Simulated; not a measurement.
# How TiC expands on heating

TiC, cubic, space group Fm3̄m (No. 225); a = 4.293 Å. Computed with PBEsol phonons from the program in the quasi-harmonic approximation.

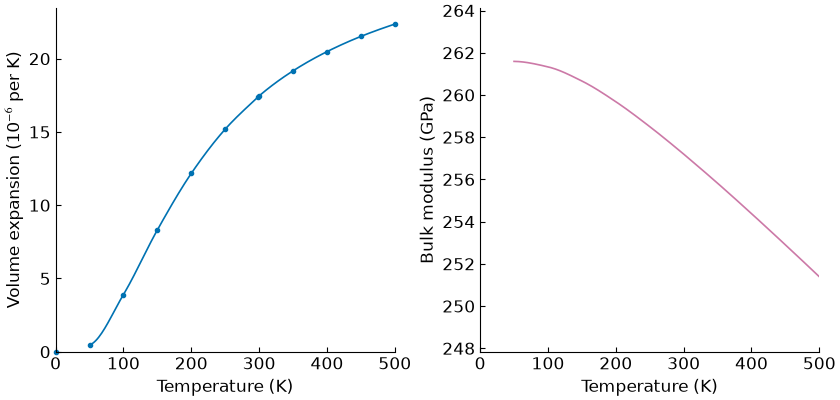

At 300 K the volume grows by 17.5 × 10⁻⁶ per kelvin, which is 5.8 × 10⁻⁶ for a length. The bulk modulus falls from 262 GPa near 0 K to 251 GPa at 500 K. The quasi-harmonic approximation behind this lets the phonons depend on the volume and on nothing else, which fails near melting.

Measured cost: 11 min on 8 threads of Arm Neoverse V1, shared host (DFPT phonons and thermal expansion, PBEsol, TiC, 2 atoms, k-mesh 16×16×16, cutoff 487.2 eV, q-mesh 4×4×4).
